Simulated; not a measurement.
# Al₂H₂+ (quartet): the correlation ladder, cc-pVDZ, part 2 of 2

Gaussian basis; cc-pVDZ, core rule «outside noble gas», up to 10 orbitals frozen.

## Step 11: CCSDTQ on UHF

Input file in.yaml:

```yaml
crystal:
  periodic: [false, false, false]
  atoms:
    - {symbol: Al, position_ang: [0.000000, 0.000000, -1.200958]}
    - {symbol: Al, position_ang: [0.000000, 0.000000, 1.344142]}
    - {symbol: H, position_ang: [0.000000, 1.418400, -1.916458]}
    - {symbol: H, position_ang: [0.000000, -1.418400, -1.916458]}
basis:
  gaussian: {orbitals: cc-pVDZ}
total_charge: 1
magnetization: {spin_polarized: true, initial_magnetization: 3}
correlation: {method: ccsdtq, electrons: outside_noble_gas}
```

Command:

```sh
dft run in.yaml --threads 2 --pin off --events-out ev --progress --plain --max-ram 16896MiB --backend cuda --devices 0, --max-vram 18GiB
```

What it wrote (excerpt; [...] marks lines left out):

```text
Functional definition: HF
  name "HF"
  cite "Fock, Z. Phys. 61, 126 (1930) doi:10.1007/BF01340294"
  parent pbe
[...]
858 factors; integrals over basis functions are off by at most 1.5e-7 eV
[...]
mean field -13186.57104268 eV, -484.5975476396 hartree, gradient 2.3e-6 eV, S^2 3.756142; 17 other end points of the search recorded, 0 dependent functions left out
determinant -13186.57104268 eV, -484.5975476396 hartree, with singles and doubles -13189.07255568 eV, -484.6894765469 hartree
determinant -13186.11500280 eV, -484.5807884830 hartree, with singles and doubles -13188.54350066 eV, -484.6700341335 hartree
determinant -13185.77871270 eV, -484.5684300500 hartree, with singles and doubles -13188.80878150 eV, -484.6797830243 hartree
determinant -13185.77523955 eV, -484.5683024140 hartree, with singles and doubles -13188.82649206 eV, -484.6804338754 hartree
[...]
determinant -13186.11500280 eV, -484.5807884830 hartree, with singles and doubles -13188.54374744 eV, -484.6700432025 hartree
determinant -13185.77871270 eV, -484.5684300500 hartree, with singles and doubles -13188.81489450 eV, -484.6800076729 hartree
determinant -13185.77523955 eV, -484.5683024140 hartree, with singles and doubles -13188.82691698 eV, -484.6804494911 hartree
determinant -13185.74411977 eV, -484.5671587830 hartree, with no singles and doubles
10 core orbitals not correlated: weight in the atoms' cores, before any rotation towards them, 1.000 or more for the frozen orbitals, at most 0.000 for the correlated occupied ones
reference -13186.57104268 eV, -484.5975476396 hartree; 5, 2 occupied and 31, 34 virtual orbitals, 858 factors
second order -1.79876954 eV of doubles, -0.00000000 eV of singles
cycle   1  -2.24156624 eV  change   -4.4e-1 eV  update   6.8e-2
[...]
cycle  27  -2.59979487 eV  change   -8.9e-8 eV  update   8.4e-7
Total energy: -13189.17083755 eV, -484.6930883388 hartree
```

Wall time 27 s (1 × H100 (card shared with other runs) with 2 threads of AMD EPYC 7R13, shared host); peak host memory 0.91 GiB.

From the report: ⟨S²⟩ of the determinant 3.756 (pure quartet: 3.75); correlation -2.5998 eV; T1 0.039; largest double amplitude 0.07.

## Step 12: Full CI

Edit in.yaml of step 11 so:

```diff
@@ -10,3 +10,3 @@
 total_charge: 1
-magnetization: {spin_polarized: true, initial_magnetization: 3}
-correlation: {method: ccsdtq, electrons: outside_noble_gas}
+magnetization: {spin_polarized: false, initial_magnetization: 3}
+correlation: {method: fci, electrons: outside_noble_gas}
```

The command is unchanged.

What it wrote (excerpt; [...] marks lines left out):

```text
Functional definition: HF
  name "HF"
  cite "Fock, Z. Phys. 61, 126 (1930) doi:10.1007/BF01340294"
  parent pbe
[...]
858 factors; integrals over basis functions are off by at most 1.5e-7 eV
[...]
mean field -13186.54030686 eV, -484.5964181191 hartree, gradient 1.3e-6 eV, S^2 3.750000; 11 other end points of the search recorded, 0 dependent functions left out
[...]
determinant -13186.54030686 eV, -484.5964181191 hartree, with singles and doubles -13189.07101117 eV, -484.6894197871 hartree
determinant -13186.05998688 eV, -484.5787666852 hartree, with singles and doubles -13188.54088894 eV, -484.6699381546 hartree
determinant -13185.23762313 eV, -484.5485453749 hartree, with singles and doubles -13188.81034420 eV, -484.6798404526 hartree
determinant -13186.54030686 eV, -484.5964181191 hartree, with singles and doubles -13189.07285727 eV, -484.6894876300 hartree
determinant -13186.05998688 eV, -484.5787666852 hartree, with singles and doubles -13188.54131289 eV, -484.6699537344 hartree
determinant -13185.23762313 eV, -484.5485453749 hartree, with singles and doubles -13188.81011443 eV, -484.6798320087 hartree
10 core orbitals not correlated: weight in the atoms' cores, before any rotation towards them, 1.000 or more for the frozen orbitals, at most 0.000 for the correlated occupied ones
reference -13186.54030686 eV, -484.5964181191 hartree; 5, 2 occupied and 31, 34 virtual orbitals, 858 factors
state -13189.17017582 eV, -484.6930640207 hartree
Total energy: -13189.17017582 eV, -484.6930640207 hartree
```

Run time: 68 s. Hardware: 1 × H100 (card shared with other runs) with 2 threads of AMD EPYC 7R13, shared host; peak host memory 2.5 GiB.

From the report: 59,387,184 determinants, symmetry B1.

## Step 13: How many determinants matter

Natural occupations of the FCI state about the gap (report; correlated orbitals 1 to 10): 1.938, 1.926, 1.009, 0.981, 0.975, 0.035, 0.030, 0.023, 0.015, 0.009. The count of effectively unpaired electrons, Σ n²(2 − n)², is 3.05; a single determinant of this spin has 3.

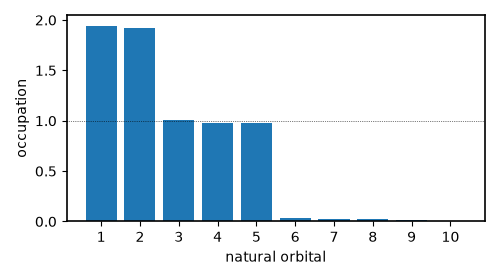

Natural occupations of the FCI state.

## Step 14: Misses and costs

The yardstick is full CI for this spin, exact in this basis with these frozen cores. Rows without a time come out of other runs: HF, MP2 and CCSD of CCSD(T), CCSDT of CCSDT(Q). The times of RCCSD(T), UCCSD(T) include forces.

Differences are taken before rounding.

```csv
method,energy from the lowest RHF (kcal/mol),from FCI (kcal/mol),time
RHF,0.00,+60.65,
UHF,-0.71,+59.94,
RMP2,-41.98,+18.67,
UMP2,-42.19,+18.46,
CISD,-56.31,+4.34,3.3 s
RCCSD,-58.40,+2.25,
UCCSD,-58.43,+2.21,
RCCSD(T),-59.79,+0.86,8.5 s
UCCSD(T),-59.80,+0.84,12 s
BCCD(T),-59.83,+0.82,6 s
RCCSDT,-60.56,+0.09,
UCCSDT,-60.57,+0.07,
CISDTQ,-60.56,+0.08,99 s (GPU)
RCCSDT(Q),-60.62,+0.03,15 s
UCCSDT(Q),-60.64,+0.01,23 s
RCCSDTQ,-60.65,0.00,21 s (GPU)
UCCSDTQ,-60.66,-0.02,27 s (GPU)
FCI,-60.65,0,68 s (GPU)
```

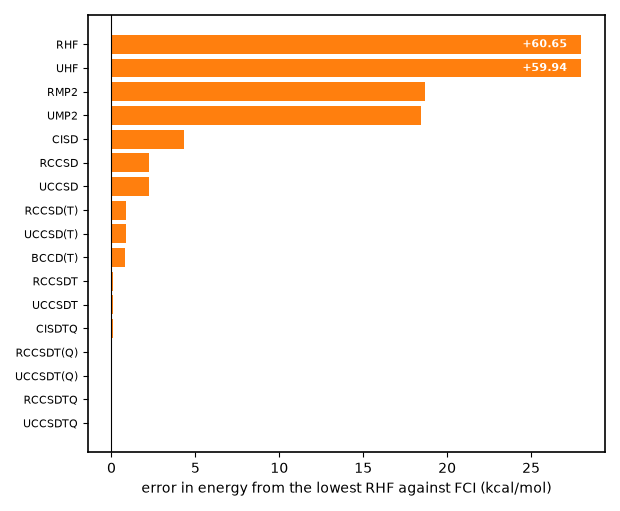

Error of each method against FCI. Bars with a number in them are cut short.

Some runs used a GPU and others CPU threads alone; cost is compared among the CPU runs only.

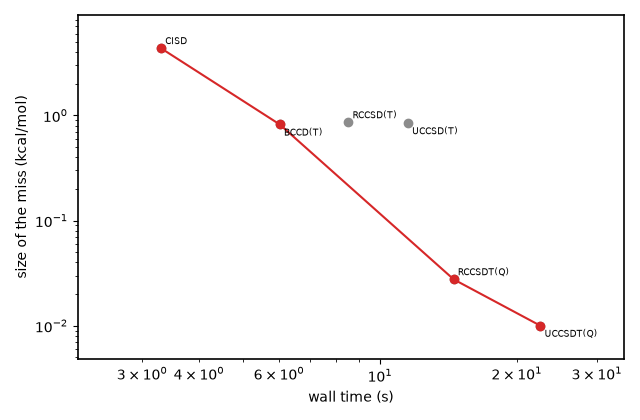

Miss against cost. Red marks the levels that no quicker level drawn beats. Misses under 0.01 kcal/mol are drawn at that value. Times are from a shared host.

## Step 15: Summary of results

This closing draws on all 2 parts.

| quantity | value |
| --- | --- |
| FCI below the RHF energy | -2.6299 eV |
| RMP2 from FCI | +18.67 kcal/mol |
| UMP2 from FCI | +18.46 kcal/mol |
| RCCSD from FCI | +2.25 kcal/mol |
| RCCSD(T) from FCI | +0.86 kcal/mol |
| UCCSD(T) from FCI | +0.84 kcal/mol |
| RCCSDT(Q) from FCI | +0.03 kcal/mol |
| UCCSDT(Q) from FCI | +0.01 kcal/mol |
| levels within 1 kcal/mol (43 meV) | RCCSD(T), UCCSD(T), BCCD(T), RCCSDT, UCCSDT, CISDTQ, RCCSDT(Q), UCCSDT(Q), RCCSDTQ, UCCSDTQ |
| T1 diagnostic | 0.037 |
| effectively unpaired electrons | 3.05 |

**Reading.** RCCSD(T) misses by +0.86 kcal/mol, 1.4 % of the correlation energy. One determinant dominates. These misses are within one basis, not against nature; the frozen cores of restricted and unrestricted runs differ, which can shift their rows.

For cost: UCCSDT(Q) gets within 0.01 kcal/mol in 23 s; the quickest level in the cost chart, CISD, takes 3.3 s and misses by 4.34 kcal/mol.
